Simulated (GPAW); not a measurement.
# Bands of MgS along high-symmetry lines

Niningerite (MgS) (space group Fm3̄m, No. 225), with a = 5.203 Å. The bands below were computed with LDA in GPAW (a plane-wave cutoff of 450 eV). Dots are the computed points. Zero is the top of the valence band.

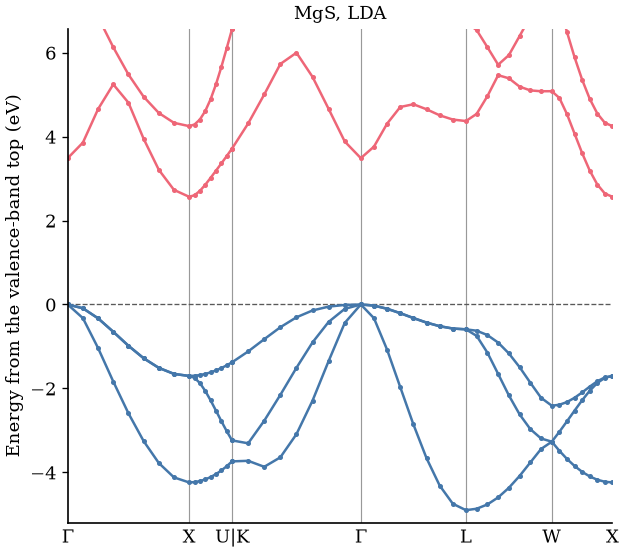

## Questions

1. Where on the path does the valence band peak?
2. Where is the bottom of the conduction band?
3. Is the gap on this path direct, and how large is it?

## Answers

1. At Γ.
2. At X.
3. Indirect, 2.57 eV; the smallest vertical gap is 3.49 eV.

Gaps from LDA tend to fall short of measured ones, often by a third or more.

Wall times in the study that this comes from, which may hold more runs than are used here (GPAW, LDA, MgS, 2 atoms, cutoff 450 eV), all on 4 MPI ranks of Arm Neoverse V1, shared host:

| run | k-mesh | wall time |
| --- | --- | --- |
| SCF | 8×8×8 | 4.8 s |
| bands | – | 5.2 s |

Each time is that of one step. Some steps read the files of earlier runs, which need not all be listed here.
